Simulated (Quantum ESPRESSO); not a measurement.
# Energy along a hop: V_O in HfO₂

An O vacancy in HfO₂ (P2₁/c), in a supercell of 48 atoms. A path for an O atom between two relaxed sites was found by the nudged elastic band method with three images, the highest of which climbs to the saddle (PBEsol, Quantum ESPRESSO). Points are images; the line only guides the eye.

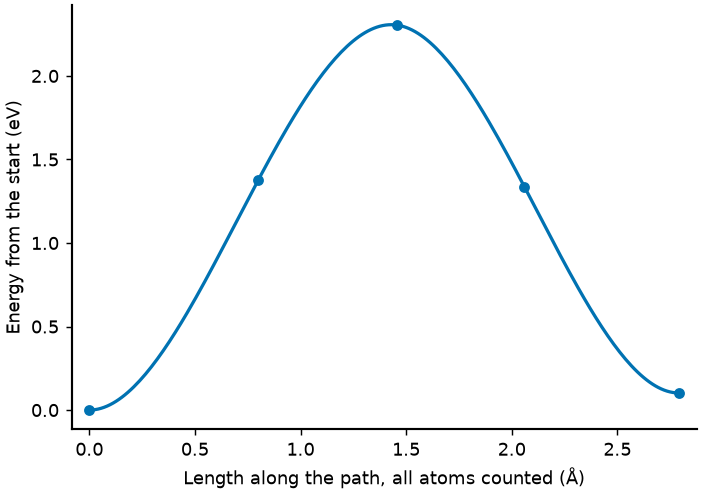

The barrier is 2.30 eV forwards and 2.20 eV back; the end lies 0.10 eV above the start. With an assumed attempt frequency of 10¹³ per second, that means practically no hops at 600 K.

Unless a measurement is named, the values are calculated.

Run time: 21 min on 4 MPI ranks of Arm Neoverse V1, shared host (Quantum ESPRESSO's neb.x, nudged elastic band, PBEsol, Hf16O31, 47 atoms, cutoff 489.8 eV).

[This study's Quantum ESPRESSO runs used version 7.5.]
